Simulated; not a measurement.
# The hydrogen interstitial H_i (6-fold void) in Rb2SiF6 (Fm-3m) at charge −1, part 2 of 2

Wanted: the geometry of H_i (6-fold void) at charge −1 in Rb2SiF6 (Fm-3m), and the states that it brings. We take a cell of 72 host atoms with 1 H put in.

Plane-wave PAW DFT, PBEsol; relaxation and single points of a defect supercell at fixed charge in a uniform background.

So far: Set-up; Relaxing the atoms, PBEsol.

### Step 3. Single point

Level of this step: plane-wave PAW DFT, PBEsol; single point of a charged defect supercell on the structure relaxed with PBEsol.

This run also reports how far each state near the gap is spread.

File qm1.point/input.yaml:

```yaml
crystal:
  checkpoint: "../qm1.relax.run"
  host: checkpoint
total_charge: -1
basis:
  ecutwfc: 420
  xc_grid: 2
hamiltonian:
  xc: pbesol
kpoints:
  mp_grid: { grid: [1, 1, 1] }
scf:
  occupations: { method: fermi_dirac, width: 0.01 }
  max_iter: 80
output:
  forces: true
  eigenvalues: true
  charged_corrections:
    epsilon: 1.95
    static_epsilon: 5.53
    defect_position: [0.25, 0.25, 0.25]
  eigenstates: { localisation: true }
  populations: true
  band_densities: [{ bands: [v1, v1] }, { bands: [c1, c1] }]
  write_density: true
  write_potential: true
  volumetric_format: npy
checkpoint:
  read: "../qm1.relax.run"
  write: "../qm1.point.run"
  compress: false
  write_wavefunctions: false
  write_every: 100000
```

Launch:

```console
$ dft run input.yaml --threads 4 --pin off --max-ram 6594MiB --backend cpu --events-out ev --progress --plain --runs-dir out
```

Numbers of over 12 decimals in the logs are rounded to 6 here.

Output:

```text
[...]
crystal.checkpoint: the structure is that of <dir>, a `relax` run, at its step 5: its result, under pbesol at a charge of -1 e; 73 atoms read, 0 with a starting moment; crystal.structure_sha256 for this input is
[...]
Crystal: 73 atoms, lattice volume = 1191.930 Å³
Basis set: ecut = 420 eV, 23289 PW (Γ), exchange–correlation on 160×160×160 points (8 copies of the dense FFT grid, shifted against one another)
Bands: 330, of which v1, the nominal top of the filled ones, is band 257 counted from 1 (256 counted from 0)
Symmetry: 1 space group operations
[...]
k-points: 1
[...]
Stability of the state it starts from, as read at its close in the unpolarized treatment: not read negative (Ritz values of 1 − χ₀K, real part plus size of imaginary part, from 1.0 to 1.4, by its mixing steps under no symmetry)
[...]
iter 1 solved again at ethr=3.45e-12 eV; its pass at ethr=3.10e-3 eV (dr2=1.78e-8 eV) is discarded
[...]
SCF iter   2: F=-94967.754988 eV  HF=-94967.754988 eV  |F-HF|=9.17e-10  |Δ(HF+E_count)|=   8.54e-5  Δρ=9.05e-7  dr2=7.55e-9  ethr=3.45e-12  ⟨swp⟩=9.0  Hψ=2144  notcnv=0
SCF 1 converged in 2 iterations: F = -94967.754988 eV  dr2 = 7.55e-9
[...]
SCF converged after 2 iterations
Free energy (F): -94967.754988 eV
[...]
Internal energy: -94967.754988 eV  (E = F + TS)
E sigma→0 (E₀):  -94967.754988 eV
Fermi energy:    7.247682 eV
[...]
--- Forces (eV/Å), atoms counted from 1 ---
  atom   1  Rb     0.00025078     0.00002700     0.00034739
  atom   2  Rb    -0.00016535    -0.00048076    -0.00005315
  [... 1 atom left out ...]
  atom   4  F      0.00006548     0.00209887    -0.00014203
  atom   5  F     -0.00038044    -0.00010412    -0.00143295
  atom   6  F      0.00041347    -0.00056288     0.00200635
  atom   7  F     -0.00056961    -0.00187468    -0.00071148
  atom   8  F      0.00162957    -0.00018957    -0.00056826
  atom   9  F     -0.00188473    -0.00035878    -0.00009472
  atom  10  Rb     0.00018506     0.00044345    -0.00022298
  [... 27 atoms left out ...]
  atom  38  Rb     0.00006013     0.00009267    -0.00005687
  [... 34 atoms left out ...]
  atom  73  H      0.00028123    -0.00031002     0.00034030
  max |Σ_I F_I| component: 5.93e-6 eV/Å
--- Charged-cell corrections in eV (Makov–Payne, q = -1.000 e, ε = 1.950 of the electrons, 5.530 with the ions) ---
[...]
E_corr1          = +1.005796  (monopole, q²α_M/2εL)
  F Makov-Payne    = n/a  (the rows are of the electrons' constant alone; dft place-levels tells what screens the charge)
[...]
--- Band table (eV) ---
[...]
--- Löwdin populations: 73 sites ---
  site symbol       q [e]
     0     Rb      8.1609
     1     Rb      8.1584
  [... 1 atom left out ...]
     3      F      7.5200
     4      F      7.5200
     5      F      7.5200
     6      F      7.5200
     7      F      7.5200
     8      F      7.5200
     9     Rb      8.1600
  [... 27 atoms left out ...]
    37     Rb      8.1607
  [... 34 atoms left out ...]
    72      H      1.5218
  spilling = 0.006235 (of n_electrons = 514.000000)
--- Band densities, each state counted as filled ---
  window                                       electrons  max residual (eV)  cut levels
  bands: [v1, v1]                               2.000000             3.2e-9           0
  bands: [c1, c1]                               2.000000             2.6e-4           0
```

Run time: 7.8 s. Hardware: 4 threads of Arm Neoverse V2, shared host; peak memory 1.4 GiB; 28 s of CPU time.

States next to the filling edge at the first k-point, on the run's own zero (eigenstates.tsv). The participation number counts the atoms that a state is spread over, of 73; bands count from 0.

| spin | band | energy (eV) | occupation | participation | largest share on | share |
| --- | --- | --- | --- | --- | --- | --- |
| both | 251 | 0.730 | 2.00 | 20.7 | F6 | 0.07 |
| both | 252 | 0.731 | 2.00 | 19.8 | F6 | 0.07 |
| both | 253 | 0.762 | 2.00 | 19.0 | F60 | 0.08 |
| both | 254 | 0.762 | 2.00 | 16.9 | F15 | 0.10 |
| both | 255 | 0.762 | 2.00 | 16.2 | F22 | 0.09 |
| both | 256 | 6.315 | 2.00 | 1.8 | H73 | 0.74 |
| both | 257 | 8.180 | 0.00 | 62.7 | H73 | 0.05 |
| both | 258 | 9.956 | 0.00 | 27.5 | F23 | 0.05 |
| both | 259 | 9.956 | 0.00 | 26.3 | F32 | 0.05 |
| both | 260 | 9.956 | 0.00 | 26.5 | F15 | 0.05 |
| both | 261 | 10.091 | 0.00 | 35.5 | Rb2 | 0.08 |

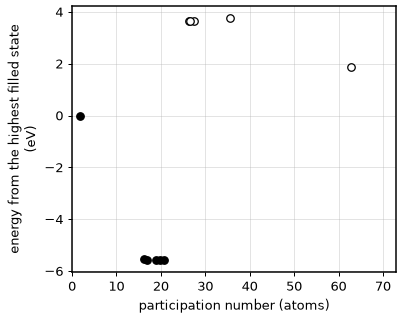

States next to the filling edge at the first k-point: energy against spread. Filled marks are occupied, open marks empty.

Under PBEsol at the zone centre alone, the highest filled state is spread over 2 of 73 atoms, and the lowest empty one, 1.86 eV above it, is spread over 63 of 73 atoms.

Valence electrons by atom (Löwdin), nearest atoms first, with the excess over far atoms of the same element, which can also hold differences between inequivalent host sites (the log counts sites from 0):

| atom | distance from the centre (Å) | electrons | excess |
| --- | --- | --- | --- |
| H73 | 0.02 | 1.522 | - |
| F5 | 2.66 | 7.520 | -0.009 |
| F7 | 2.66 | 7.520 | -0.009 |
| F9 | 2.66 | 7.520 | -0.009 |
| F4 | 2.66 | 7.520 | -0.009 |
| F8 | 2.66 | 7.520 | -0.009 |
| F6 | 2.66 | 7.520 | -0.009 |
| Rb1 | 3.46 | 8.161 | 0.032 |

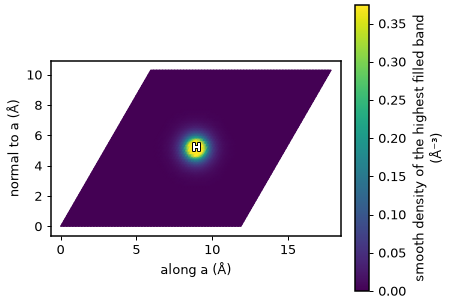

Smooth density of the highest filled band in the ac plane at fractional y = 0.250, through the centre, with atoms of H within 0.45 Å of it.

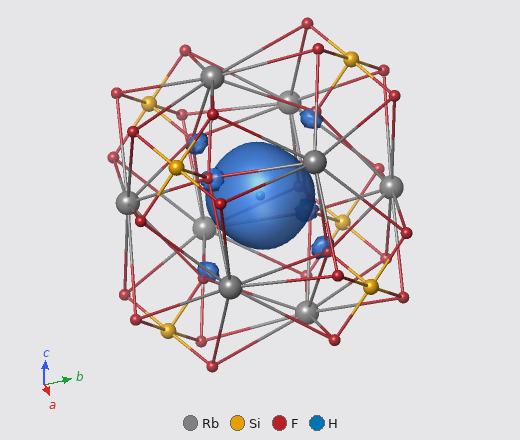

Surface of smooth density of the highest filled band = 0.031 Å⁻³, which holds about 70 % of the integral of its size. Atoms within 5.5 Å of the centre are drawn.

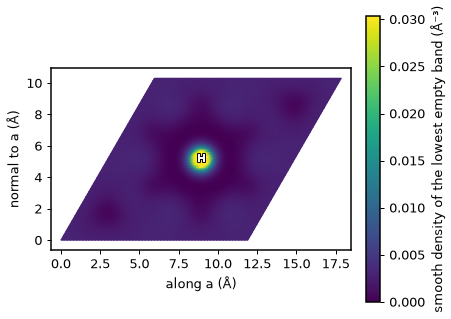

Smooth density of the lowest empty band in the ac plane at fractional y = 0.250, through the centre, with atoms of H within 0.45 Å of it.

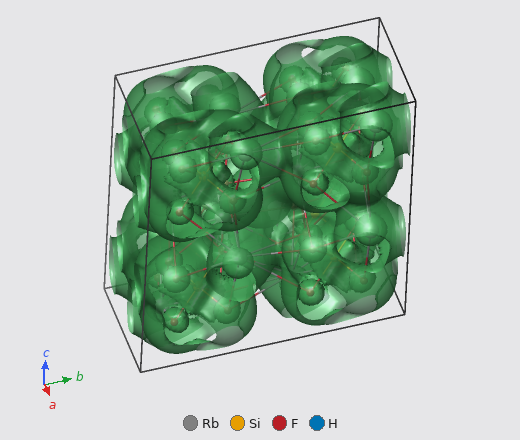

Surface of smooth density of the lowest empty band = 0.0017 Å⁻³, which holds about 70 % of the integral of its size.

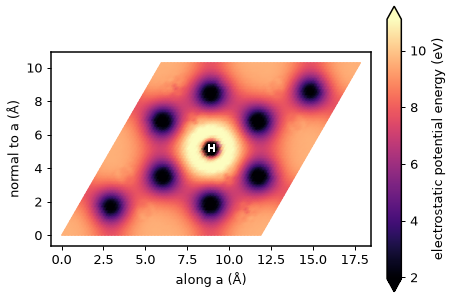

Electrostatic potential energy in the ac plane at fractional y = 0.250, through the centre, with atoms of H within 0.45 Å of it. With pseudopotentials it is smooth inside the atoms' cores, unlike the true potential.

From the caveats of place-levels on the PBEsol run of this state at the zone centre alone, each cut to its opening words:

- charge −1: how wide its charge is, is not read beside other atoms or cores, and a band state would take no correction
- charge −1: its only k-point is the zone centre, where a defect's energies can be off by tenths of an eV or more
- charge −1: its alignment with the host at atomic sites is doubtful: the cell is too small to show whether the defect's potential has decayed: take a larger one

### Step 4. Outcome

```json
{
 "charge": "−1",
 "total moment": "none, the run has no spin polarisation",
 "energy gained in the first finished relaxation of this state as set up": "1.42 eV, from the start as set up",
 "largest displacement from the places given at the start": "0.18 Å",
 "neighbours of H73": "F 2.64, F 2.65, F 2.66, F 2.66, F 2.67, F 2.68 Å",
 "correction by place-levels, image charge and alignment (PBEsol)": "0.18 eV",
 "highest filled state at the first k-point": "spread over 2 of 73 atoms",
 "lowest empty state at the first k-point": "1.86 eV above it, spread over 63 of 73 atoms"
}
```

At charge −1 the cell relaxes by 1.42 eV from its start (a figure that depends in part on that start) in its first finished relaxation; after the last one (PBEsol) atoms stand up to 0.18 Å from the places given at the start; at the first k-point the highest filled state is spread over 2 of 73 atoms and the lowest empty one lies 1.86 eV above it. place-levels (PBEsol) holds charge −1 at 0 μB, and puts (0/−1) at 5.67 eV above the valence top, with a gap of 7.26 eV. The energy fell by 1.422 eV from the randomly displaced start; against the sites as typed, Rb1 ends farthest off, by 0.18 Å, once the mean shift is taken out. Limits: sampling at the zone centre alone can move energies of charged and open-shell states by tenths of an eV or more in cells of this size; PBEsol makes the gap too small and tends to spread out bound carriers.

[Logs are printed without paths, hosts, clocks, repeated set-up lines and the standing remarks that a program may print on its own settings, such as how far it seeks lower states.]

[Hosts, paths, dates, database ids (printed as entryN), source tags and the programs' standing remarks are cut or masked in the printed files.]

[A defect's name tells the site on which it was built; relaxed atoms can leave that site.]

[For some hosts the program warned that the k-mesh of the response run may be too coarse for force constants and the static dielectric constant; such warnings are not shown here.]
